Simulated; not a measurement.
**What do other settings change for liquid ZrO2 at 3073 K (114 atoms)?**

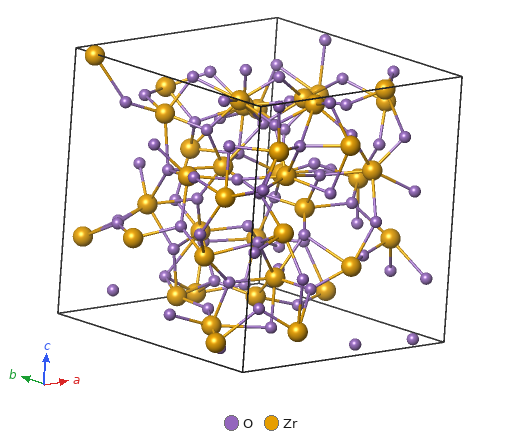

The cell (oxygen purple, zirconium orange). Bonds to atoms that aren't drawn are left out. Some periodic images of atoms are drawn too.

Density of this cell: 4.70 g/cm³. The cell holds 114 atoms: 76 O and 38 Zr. Its edges and angles: a = 11.827 Å, b = 11.827 Å, c = 11.827 Å, α = 90.0°, β = 90.0°, γ = 90.0°. 114 atoms (76 O, 38 Zr) placed at random at 4.46 g/cm³, melted at 4500 K for 20 ps at fixed volume with the Morse and Coulomb pair potential with partial charges (Pedone, Malavasi, Menziani, Cormack and Segre, J. Phys. Chem. B 110, 11780 (2006)). Snapshot at the end of a hold of 20 ps at 3073 K and zero pressure.

Geometry: as built.

Reference run: Kohn-Sham DFT, PBE, PAW (set soft_2), plane waves, cutoff 420 eV, Γ point, fermi-dirac smearing of 0.265 eV.

- r.m.s. force component: 1.394 eV/Å
- pressure: -9.487 GPa
- gap (highest filled to lowest empty level): 1.699 eV
- SCF cycles: 11
- time: 4.1 s on 1 × NVIDIA H100 80GB HBM3 with 6 threads of AMD EPYC 7R13 (Zen 3), shared host

**Question.** The same geometry is run again with each of these changes. How far do the results move, and how long does each run take?
- functional HSE06
- functional r2SCAN (500 eV)
- functional LDA
- functional PBE0
- functional PBEsol
- functional B3LYP

Each row is set against the plane-wave reference (Kohn-Sham DFT, PBE, PAW (set soft_2), plane waves; r.m.s. force component 1.39 eV/Å). Times are for 1 × NVIDIA H100 80GB HBM3 with 6 threads of AMD EPYC 7R13 (Zen 3), shared host. The reference's time includes grids, which some other runs skip.

| run | Δ force, r.m.s. (meV/Å) | share of r.m.s. force (%) | Δ pressure (GPa) | Δ gap (eV) | cycles | time | host memory (GiB) | planned on the GPU (GiB) |
| --- | --- | --- | --- | --- | --- | --- | --- | --- |
| reference | - | - | - | - | 11 | 4.1 s | 1.2 | 5.3 |
| functional HSE06 | 212 | 15.2 | -5.24 | 1.04 | 25 | 79 s | 6.9 | 6.6 |
| functional r2SCAN (500 eV) | 100 | 7.20 | -3.34 | 0.234 | 13 | 7.2 s | 1.5 | 6.2 |
| functional LDA | 155 | 11.1 | -8.55 | -0.0442 | 14 | 6.2 s | 1.2 | 5.4 |
| functional PBE0 | 218 | 15.6 | -5.26 | 1.77 | 24 | 81 s | 6.9 | 6.6 |
| functional PBEsol | 85.1 | 6.10 | -4.71 | -0.0208 | 15 | 4 s | 1.2 | 5.3 |
| functional B3LYP | 183 | 13.2 | -0.913 | 1.37 | 25 | 83 s | 6.9 | 6.6 |

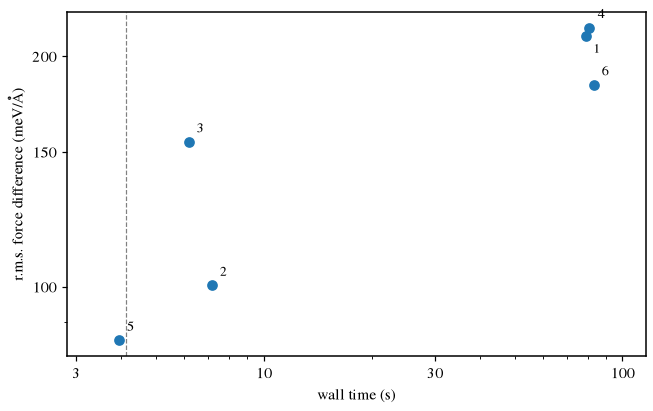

Force difference from the reference against wall time; the dashed line marks the reference's time. Points: 1 functional HSE06; 2 functional r2SCAN (500 eV); 3 functional LDA; 4 functional PBE0; 5 functional PBEsol; 6 functional B3LYP.

Among the changes of functional, dispersion, potentials or spin set against this reference, functional PBE0 moves the forces most, by 218 meV/Å r.m.s. (16 %). The gap changes by +1.04 eV with HSE06. 

[Hosts, paths, dates, database ids (printed as entryN), source tags and the programs' standing remarks are cut or masked in the printed files.]
